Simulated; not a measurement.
# K2ZrS3: from a guess to a relaxed structure, part 3 of 4

The task: take a trial cell of K2ZrS3 to zero force and stress.

DFT PBE, scalar-relativistic, plane waves, PAW. Earlier steps stand in the parts before.

**4. Spin check on a coarse mesh**

The input, input.yaml:

```yaml
crystal:
  lattice:
    - [6.4144070966, 0.0, 0.0]
    - [-3.2072035483, 5.5550394959, 0.0]
    - [0.0, 0.0, 4.524646011]
  atoms:
    - { symbol: K, position: [0.3333333333, 0.6666666667, 0.0] }
    - { symbol: K, position: [0.6666666667, 0.3333333333, 0.0] }
    - { symbol: Zr, position: [0.0, 0.0, 0.0], spin: 1.0 }
    - { symbol: S, position: [0.5, 0.0, 0.5] }
    - { symbol: S, position: [0.5, 0.5, 0.5] }
    - { symbol: S, position: [0.0, 0.5, 0.5] }
basis:
  ecutwfc: 420
kpoints:
  mp_grid: { grid: [3, 3, 4] }
hamiltonian:
  xc: pbe
scf:
  occupations: { method: gaussian, width: 0.1 }
  lower_state_search: "off"
output:
  forces: true
  stress: true
  eigenvalues: true
  populations: true
magnetization:
  spin_polarized: true
```

On the command line:

```bash
$ dft run input.yaml --threads 1 --pin off --max-ram 2048MiB --backend cpu --events-out ev --progress --plain --runs-dir out
```

Output (excerpt; [...] marks lines left out):

```text
[...]
SCF converged after 16 iterations
Magnetization: 2.0343 μB (25.0172 up, 22.9828 down)
Absolute magnetization: 2.8636 μB (∫|ρ↑−ρ↓|, with the PAW one-centre terms)
Spin contamination: 0.1909 ħ² per cell (⟨S²⟩ above its minimum at these occupations)
[...]
       -0.000000      -0.288100       0.000000
        0.000000       0.000000       1.519382
  P = ⅓ Tr σ = 0.3144 GPa (3.144 kbar)
--- Band table (eV; the first three rows and the last of 18) ---
[...]
--- Löwdin populations: 6 sites ---
  site symbol       q [e]    m [muB]
     0      K      8.3218     0.0215
     1      K      8.3218     0.0215
     2     Zr     11.2696     2.4036
     3      S      6.5934    -0.1509
     4      S      6.5934    -0.1509
     5      S      6.5934    -0.1509
  spilling = 0.006389 (of n_electrons = 48.000000)
```

Wall time 11 s (1 thread of Arm Neoverse V1, shared host); peak memory 0.44 GiB.

Site by site:

| atom | moment in the atom's sphere (μB) | Löwdin electrons |
| --- | --- | --- |
| K1 | 0.02 | 8.32 |
| K2 | 0.02 | 8.32 |
| Zr3 | 1.88 | 11.27 |
| S4 | -0.12 | 6.59 |
| S5 | -0.12 | 6.59 |
| S6 | -0.12 | 6.59 |

The Löwdin counts miss 0.31 of the 48 electrons, which the atomic orbitals do not span, so they are no charges.

The same cell is solved with trial moments on Zr. The largest site moment that stays is 1.88 μB and the cell's total 2.03 μB. The workflow keeps spin only above 0.25 μB on a site, so spin is kept from here on.

**5. Full relaxation**

The end of the coarse run is made exact in the group found at a tolerance of 0.06 Å and reduced to its primitive cell.

The input, input.yaml:

```yaml
crystal:
  lattice:
    - [6.4144070966, 0.0, 0.0]
    - [-3.2072035483, 5.5550394959, 0.0]
    - [0.0, 0.0, 4.524646011]
  atoms:
    - { symbol: K, position: [0.3333333333, 0.6666666667, 0.0] }
    - { symbol: K, position: [0.6666666667, 0.3333333333, 0.0] }
    - { symbol: Zr, position: [0.0, 0.0, 0.0], spin: 2.06 }
    - { symbol: S, position: [0.5, 0.0, 0.5], spin: -0.13 }
    - { symbol: S, position: [0.5, 0.5, 0.5], spin: -0.13 }
    - { symbol: S, position: [0.0, 0.5, 0.5], spin: -0.13 }
basis:
  ecutwfc: 420
kpoints:
  mp_grid: { grid: [6, 6, 8] }
hamiltonian:
  xc: pbe
scf:
  occupations: { method: gaussian, width: 0.1 }
output:
  forces: true
  stress: true
  eigenvalues: true
  populations: true
  write_density: true
  write_potential: true
  elf: true
  volumetric_format: npy
magnetization:
  spin_polarized: true
relax:
  adjacent_minimum: "off"
  f_tol: 0.01
  max_steps: 80
  cell: { stress_tol: 0.05 }
```

On the command line:

```bash
$ dft run input.yaml --threads 1 --pin off --max-ram 2048MiB --backend cpu --events-out ev --progress --plain --runs-dir out
```

Output:

```text
Warning: where an SCF of this run starts from atoms to list the orders of its open shells, Zr (site 2, from 0) starts with 2.00 μB on its 4d shell, in the place of the 2.06 μB that the deck gives it: its open shells can hold no more by Hund's first rule. To start from spheres of the given moment, type scf.initial_density.shell_occupations: []
Warning: RAYON_NUM_THREADS=1 ignored (pool sized by the plan → 1); use --threads N
[... 10 set-up lines as earlier in the session ...]
Crystal: 6 atoms, lattice volume = 161.223 Å³
Basis set: ecut = 420 eV, 3147 PW (Γ), exchange–correlation on 90×90×64 points (8 copies of the dense FFT grid, shifted against one another)
Bands: 32, of which v1, the nominal top of the filled ones, is band 24 counted from 1 (23 counted from 0)
[... 2 set-up lines as earlier in the session ...]
Magnetic group: BNS 191.233 (UNI 1463), of the structure as read, at distance tolerance 5.4e-5 Å
k-points: 35 of 288
[... 7 set-up lines as earlier in the session ...]
Initial density: superposition of atomic densities (chi_scale 0.1, normalization cell, long waves kept (reshape's long-wave potential 0.01 eV rms))
Starting moments: Σ|m| = 2.45 μB on 4 of 6 sites
[... 2 set-up lines as earlier in the session ...]
SCF iter   1: F=—  HF=-9963.678748 eV  |F-HF|=—  |Δ(HF+E_count)|=         —  Δρ=2.28e-2 (↑2.28e-2 ↓1.93e-2)  dr2=4.55e0  dr2_m=5.86e-2  M=2.206 μB ∫|m|=2.626 μB  β_m=0.30  ethr=3.10e-3  ⟨swp⟩=7.3  Hψ=10668  notcnv=0
Mixer restart at iter 1: flushing history
preconditioner: auto → Kerker (q_TF=auto, 2.229 Å⁻¹)  [metal: Δε(μ)=0.018 eV  Ē_g=9.339 eV  σ=0.100 eV  W_gap=0.10  n_scr=26 (ndim 8)  ℏωp=17.5 eV  f_vac=0.000  D(μ)=7.74/eV (n_scr^D=58)]
spin=Collinear: Kerker preconditioning applied to the charge; magnetization (m = ρ↑ − ρ↓) channel mixes plain (no charge-response kernel on spin).
SCF iter   2: F=—  HF=-9963.108791 eV  |F-HF|=—  |Δ(HF+E_count)|=   5.70e-1  Δρ=1.63e-2 (↑1.63e-2 ↓1.32e-2)  dr2=2.39e0  dr2_m=4.03e-2  M=2.278 μB ∫|m|=2.719 μB  β_m=0.65  ethr=3.10e-3  ⟨swp⟩=2.1  Hψ=3329  notcnv=0  defer=78
SCF iter   3: F=—  HF=-9962.659782 eV  |F-HF|=—  |Δ(HF+E_count)|=   4.49e-1  Δρ=5.14e-3 (↑5.14e-3 ↓4.03e-3)  dr2=5.29e-1  dr2_m=4.99e-3  M=2.193 μB ∫|m|=2.761 μB  β_m=0.82  ethr=3.10e-3  ⟨swp⟩=2.7  Hψ=4350  notcnv=0  defer=82
SCF iter   4: F=—  HF=-9962.647754 eV  |F-HF|=—  |Δ(HF+E_count)|=   1.20e-2  Δρ=2.88e-3 (↑2.88e-3 ↓2.58e-3)  dr2=2.51e-1  dr2_m=6.47e-4  M=2.140 μB ∫|m|=2.725 μB  β_m=0.91  ethr=1.10e-3  ⟨swp⟩=2.2  Hψ=3198  notcnv=0  defer=90
SCF iter   5: F=—  HF=-9962.566133 eV  |F-HF|=—  |Δ(HF+E_count)|=         —  Δρ=5.08e-3 (↑5.08e-3 ↓1.29e-3)  dr2=1.35e-1  dr2_m=9.27e-3  M=2.236 μB ∫|m|=2.955 μB  β_m=0.91  ethr=5.23e-4  ⟨swp⟩=2.6  Hψ=3339  notcnv=0  defer=91
Mixer restart at iter 5: flushing history
SCF iter   6: F=—  HF=-9962.604719 eV  |F-HF|=—  |Δ(HF+E_count)|=   3.86e-2  Δρ=1.83e-3 (↑1.83e-3 ↓1.01e-3)  dr2=4.58e-2  dr2_m=4.67e-4  M=2.254 μB ∫|m|=3.017 μB  β_m=0.96  ethr=2.81e-4  ⟨swp⟩=2.5  Hψ=3837  notcnv=0  defer=86
SCF iter   7: F=—  HF=-9962.586762 eV  |F-HF|=—  |Δ(HF+E_count)|=   1.80e-2  Δρ=2.53e-3 (↑2.53e-3 ↓7.41e-4)  dr2=2.83e-2  dr2_m=2.52e-3  M=2.206 μB ∫|m|=2.941 μB  β_m=0.98  ethr=9.54e-5  ⟨swp⟩=2.0  Hψ=3577  notcnv=0  defer=88
SCF iter   8: F=—  HF=-9962.600149 eV  |F-HF|=—  |Δ(HF+E_count)|=   1.34e-2  Δρ=1.11e-3 (↑1.11e-3 ↓3.00e-4)  dr2=6.56e-3  dr2_m=4.45e-4  M=2.212 μB ∫|m|=2.939 μB  β_m=0.99  ethr=5.89e-5  ⟨swp⟩=1.8  Hψ=2708  notcnv=0  defer=87
SCF iter   9: F=—  HF=-9962.602110 eV  |F-HF|=—  |Δ(HF+E_count)|=   1.96e-3  Δρ=1.24e-4 (↑1.24e-4 ↓6.77e-5)  dr2=8.38e-5  dr2_m=6.40e-6  M=2.223 μB ∫|m|=2.953 μB  β_m=0.94  ethr=1.37e-5  ⟨swp⟩=2.0  Hψ=2716  notcnv=0  defer=87
SCF iter  10: F=—  HF=-9962.602178 eV  |F-HF|=—  |Δ(HF+E_count)|=   6.75e-5  Δρ=2.63e-5 (↑2.63e-5 ↓1.60e-5)  dr2=3.23e-6  dr2_m=4.13e-7  M=2.224 μB ∫|m|=2.955 μB  β_m=0.97  ethr=1.74e-7  ⟨swp⟩=2.2  Hψ=3791  notcnv=0  defer=87
SCF iter  11: F=—  HF=-9962.602181 eV  |F-HF|=—  |Δ(HF+E_count)|=   2.68e-6  Δρ=1.83e-5 (↑1.83e-5 ↓2.46e-6)  dr2=2.04e-6  dr2_m=1.21e-7  M=2.225 μB ∫|m|=2.955 μB  β_m=0.98  ethr=6.74e-9  ⟨swp⟩=2.0  Hψ=3571  notcnv=0  defer=87
SCF iter  12: F=—  HF=-9962.602181 eV  |F-HF|=—  |Δ(HF+E_count)|=   1.12e-8  Δρ=2.39e-6 (↑2.39e-6 ↓1.71e-6)  dr2=3.67e-8  dr2_m=2.92e-9  M=2.225 μB ∫|m|=2.956 μB  β_m=0.99  ethr=4.24e-9  ⟨swp⟩=1.9  Hψ=2606  notcnv=0  defer=87
SCF iter  13: F=—  HF=-9962.602181 eV  |F-HF|=—  |Δ(HF+E_count)|=   1.24e-8  Δρ=6.19e-7 (↑6.19e-7 ↓4.49e-7)  dr2=1.02e-9  dr2_m=3.13e-10  M=2.225 μB ∫|m|=2.956 μB  β_m=1.00  ethr=7.65e-11  ⟨swp⟩=2.0  Hψ=3020  notcnv=0  defer=87
SCF iter  14: F=-9962.602181 eV  HF=-9962.602181 eV  |F-HF|=4.49e-10  |Δ(HF+E_count)|=   1.12e-9  Δρ=2.82e-7 (↑2.82e-7 ↓8.44e-8)  dr2=5.59e-10  dr2_m=3.13e-11  M=2.225 μB ∫|m|=2.956 μB  ethr=2.12e-12  ⟨swp⟩=8.8  Hψ=13410  notcnv=0
SCF 1 converged in 14 iterations: F = -9962.602181 eV  dr2 = 5.59e-10
relax step   1: F+E_penalty+E_count = -9962.60218058 eV  Δ(F+E_penalty+E_count) = +0.000e0 eV  max|allowed force component| = 1.850e-17 eV/Å  Δτ_max = 0.0000 Å  P = +0.584 GPa  Ω = 161.223 Å³  (14 SCF iters, dr2 threshold 1.00e-7 eV, accepted)
[... 22 lines left out ...]
relax step   2: F+E_penalty+E_count = -9962.64781247 eV  Δ(F+E_penalty+E_count) = -4.563e-2 eV  max|allowed force component| = 2.111e-17 eV/Å  Δτ_max = 0.0000 Å  P = -0.141 GPa  Ω = 162.886 Å³  energy of the carried Pulay correction = -4.472e-5 eV  (10 SCF iters, dr2 threshold 6.00e-7 eV, accepted)
[... 14 lines left out ...]
relax step   3: F+E_penalty+E_count = -9962.65910962 eV  Δ(F+E_penalty+E_count) = -1.130e-2 eV  max|allowed force component| = 8.095e-18 eV/Å  Δτ_max = 0.0000 Å  P = -0.159 GPa  Ω = 161.217 Å³  energy of the carried Pulay correction = +9.840e-6 eV  (8 SCF iters, dr2 threshold 6.00e-7 eV, accepted)
[... 14 lines left out ...]
relax step   4: F+E_penalty+E_count = -9962.65960981 eV  Δ(F+E_penalty+E_count) = -5.002e-4 eV  max|allowed force component| = 1.022e-17 eV/Å  Δτ_max = 0.0000 Å  P = -0.026 GPa  Ω = 160.345 Å³  energy of the carried Pulay correction = +3.665e-5 eV  (8 SCF iters, dr2 threshold 7.02e-8 eV, accepted)
[... 13 lines left out ...]
relax step   5: F+E_penalty+E_count = -9962.65961993 eV  Δ(F+E_penalty+E_count) = -1.012e-5 eV  max|allowed force component| = 1.022e-17 eV/Å  Δτ_max = 0.0000 Å  P = -0.025 GPa  Ω = 160.345 Å³  stress off target by 4.03e-2 GPa  SCF on the basis re-selected at this cell (its energy is not comparable with the rows above)  (8 SCF iters)
basis re-selected at this cell: Δ(F+E_penalty+E_count) = -1.012e-5 eV, ΔP = +0.001 GPa vs the last step (what re-selecting the basis moved, of the pressure what is left beyond the Pulay correction that the steps carried, after the strain that the cell walked since its last selection, with what the two solves' SCF thresholds leave and, on support functions, any second-order correction that the steps lacked; it is no measure of the basis error at this ecutwfc). This SCF's stress stands 4.03e-2 GPa from its target on what of the cell is left free (relax.cell.stress_tol is 5.00e-2 GPa) and its largest allowed force component is 1.02e-17 eV/Å (relax.f_tol is 1.00e-2 eV/Å): within both
SCF converged after 8 iterations
Magnetization: 2.3360 μB (25.1680 up, 22.8320 down)
Absolute magnetization: 3.0825 μB (∫|ρ↑−ρ↓|, with the PAW one-centre terms)
Spin contamination: 0.2486 ħ² per cell (⟨S²⟩ above its minimum at these occupations)
Per-site moments (μB) at R_I (Å): [(0.029373378893359565, 1.2272249644180793), (0.029373378893359635, 1.2272249644180795), (1.9735208879101644, 1.490408618345459), (-0.11116561651548774, 1.2272249644180793), (-0.11116561651548755, 1.2272249644180795), (-0.11116561651548766, 1.2272249644180795)]
Free energy (F): -9962.659620 eV
Harris-Foulkes:  -9962.659620 eV  (|F-HF|=0.00e0)
Internal energy: -9962.631215 eV  (E = F + TS)
E sigma→0 (E₀):  -9962.645418 eV
Entropy (-TS):   -0.028405 eV (-4.734 meV/atom)
Fermi energy:    5.947757 eV
--- Per-component energies (eV) ---
  E_band       = -361.040150
  E_kinetic    = 1154.725332
  E_local      = -2286.050810  (includes V_loc(G=0)·N_el)
  E_nonlocal   = 196.483305
  E_hartree    = 752.236999
  E_xc         = -718.096891
  E_vxc        = -776.092986  (∫ρ·V_xc dr)
  E_paw        = -6319.743644  (= ΣΔE_a)
  E_vpaw       = -154.578992  (= ΣTr[D̂ρ^β])
  E_aug_tail   = 0.000024  (compensation charges beyond the density's cutoff)
  E_ewald      = -2742.185530
  E_smearing   = -0.028405  (= −TS)
  E_closure    = 0.000000  (closes the sum)
  Σ components = -9962.659620   (vs F -9962.659620, Δ=0.00e0)
--- Forces (eV/Å), atoms counted from 1 ---
  atom   1  K     -0.00000000     0.00000000     0.00000000
  atom   2  K      0.00000000    -0.00000000    -0.00000000
  atom   3  Zr     0.00000000     0.00000000     0.00000000
  atom   4  S     -0.00000000    -0.00000000     0.00000000
  atom   5  S      0.00000000     0.00000000     0.00000000
  atom   6  S      0.00000000    -0.00000000     0.00000000
  max |Σ_I F_I| component: 1.16e-18 eV/Å
--- Stress (GPa, compression-positive) ---
       -0.016950       0.000000      -0.000000
        0.000000      -0.016950      -0.000000
       -0.000000      -0.000000      -0.040337
  P = ⅓ Tr σ = -0.0247 GPa (-0.247 kbar)
--- Band table (eV; the first three rows and the last of 70) ---
  k-point 0 ↑: bands = ["-44.5883", "-23.4638", "-23.4000", "-22.7670", "-22.6326", "-22.6326", "-7.4735", "-7.4735", "-7.0666", "-6.9704", "-6.9704", "-6.8985", "-6.6407", "-4.8736", "-4.8736", "1.5171", "2.8851", "2.8851", "3.9715", "4.2721", "4.2721", "4.5703", "5.0843", "5.7940", "5.7940", "6.1894", "6.1894", "6.3366", "6.7657", "6.7657", "10.0452", "10.0452"]
[... 3 lines left out ...]
--- Relaxed structure (4 steps of the walk, 4 accepted, 1 SCFs on fresh bases) ---
  F+E_penalty+E_count = -9962.65961993 eV   max|allowed force component| = 1.022e-17 eV/Å   (the final SCF, on the basis selected at the relaxed cell)
  cell:  # Å, volume = 160.3446 Å³
    - [6.258093214576649, -6.052799823674399e-33, -2.431170206771523e-18]
    - [-3.1290466072883243, 5.419667703074397, 1.2155851033857596e-18]
    - [-1.714918372413969e-18, -1.4943503986837757e-33, 4.727587621851096]
  atoms:
    - { symbol: K, position: [0.3333333333333333, 0.6666666666666667, -7.010102460302495e-35] }
    - { symbol: K, position: [0.6666666666666666, 0.3333333333333333, 1.4444474582904269e-34] }
    - { symbol: Zr, position: [6.12589856475095e-35, 9.923974957285196e-36, -9.237265101909328e-39] }
    - { symbol: S, position: [0.49999999999999994, 1.9313755659856873e-35, 0.49999999999999994] }
    - { symbol: S, position: [0.5, 0.5, 0.49999999999999994] }
    - { symbol: S, position: [2.7892591661380637e-17, 0.5, 0.49999999999999994] }
--- Löwdin populations: 6 sites ---
  site symbol       q [e]    m [muB]
     0      K      8.3186     0.0332
     1      K      8.3186     0.0332
     2     Zr     11.3523     2.6006
     3      S      6.5685    -0.1302
     4      S      6.5685    -0.1302
     5      S      6.5685    -0.1302
  spilling = 0.006350 (of n_electrons = 48.000000)
```

It took 2.5 min on 1 thread of Arm Neoverse V1, shared host; peak memory 0.61 GiB.

The steps of the relaxation:

```csv
step,energy from step 1 (eV/cell),largest force component (eV/Å),pressure (GPa),volume (Å³)
1,0.0000,0.0000,0.58,161.22
2,-0.0456,0.0000,-0.14,162.89
3,-0.0569,0.0000,-0.16,161.22
4,-0.0574,0.0000,-0.03,160.34
5,-0.0574,0.0000,-0.02,160.34
```

Step 1 is the start. Step 5 repeats the geometry before it on a plane-wave basis chosen anew for that cell, so its energy need not be comparable with the rows above.

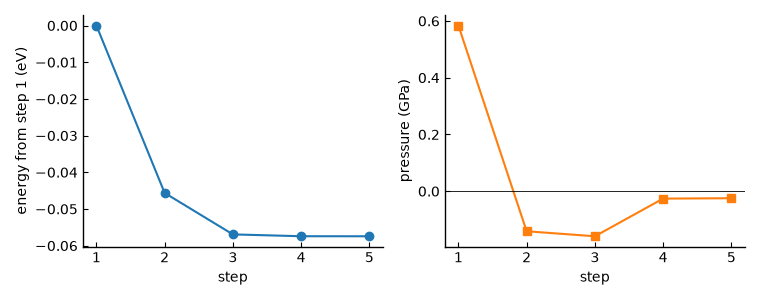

Energy and pressure along the relaxation.

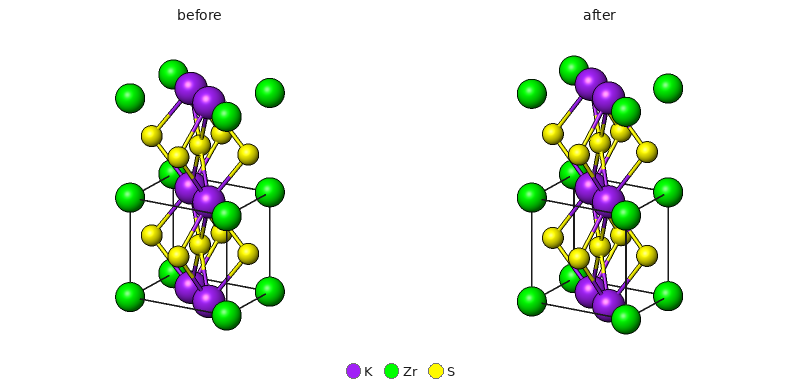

Before and after, at one scale.

|  | before | after | change |
| --- | --- | --- | --- |
| a (Å) | 6.414 | 6.258 | -2.4 % |
| b (Å) | 6.414 | 6.258 | -2.4 % |
| c (Å) | 4.525 | 4.728 | +4.5 % |
| volume (Å³/atom) | 26.87 | 26.72 | -0.5 % |
| shortest distance (Å) | 2.923 | 2.975 | +1.8 % |
| space group (0.01 Å) | P6/mmm | P6/mmm | same |

Forces and stress were held to the start's 24 operations: a distortion of lower symmetry was not tested.

Per atom:

| atom | moment in the atom's sphere (μB) | Löwdin electrons |
| --- | --- | --- |
| K1 | 0.03 | 8.32 |
| K2 | 0.03 | 8.32 |
| Zr3 | 1.97 | 11.35 |
| S4 | -0.11 | 6.57 |
| S5 | -0.11 | 6.57 |
| S6 | -0.11 | 6.57 |

The Löwdin counts miss 0.30 of the 48 electrons, which the atomic orbitals do not span, so they are no charges.

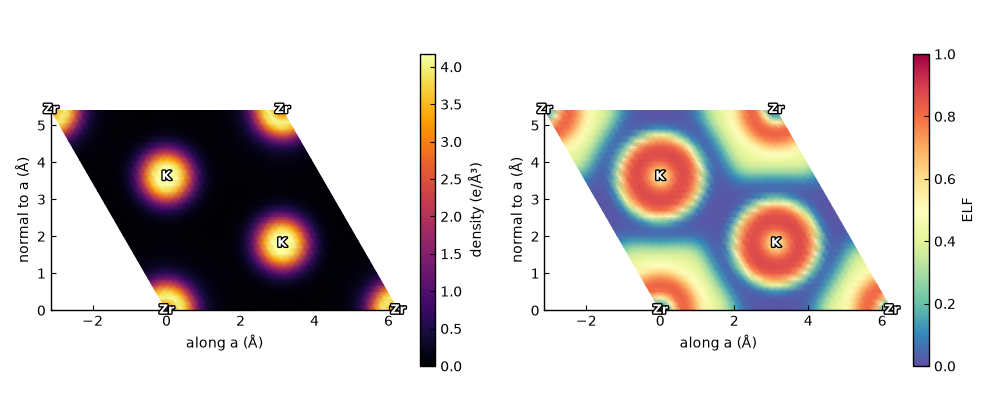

Density (left) and ELF (right) in a lattice plane of the grid's cell (edges 6.26 and 6.26 Å, at 0.000 of the third edge), which holds K and Zr. Only atoms in the plane are labelled. Both are smooth fields of the valence electrons: close to the nuclei they are not physical.

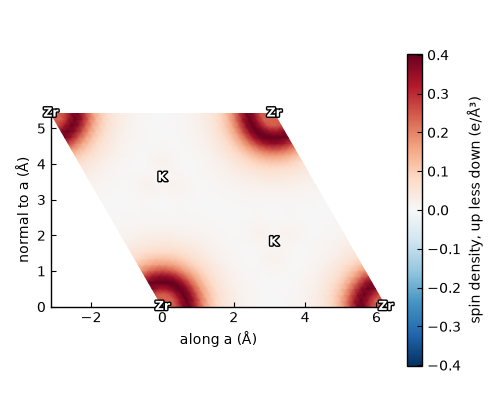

Spin density in a lattice plane of the grid's cell (edges 6.26 and 6.26 Å, at 0.000 of the third edge), which holds K and Zr.

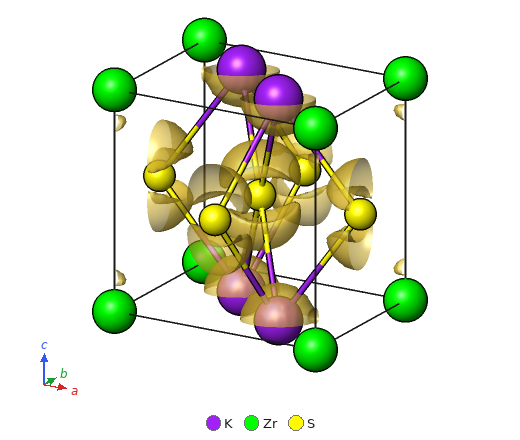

Surface of ELF = 0.85, drawn in one cell.

Outside the cores ELF peaks at 0.91 beside S, off the lines to its neighbours, 0.8 Å from S.

[end of part 3 of 4]
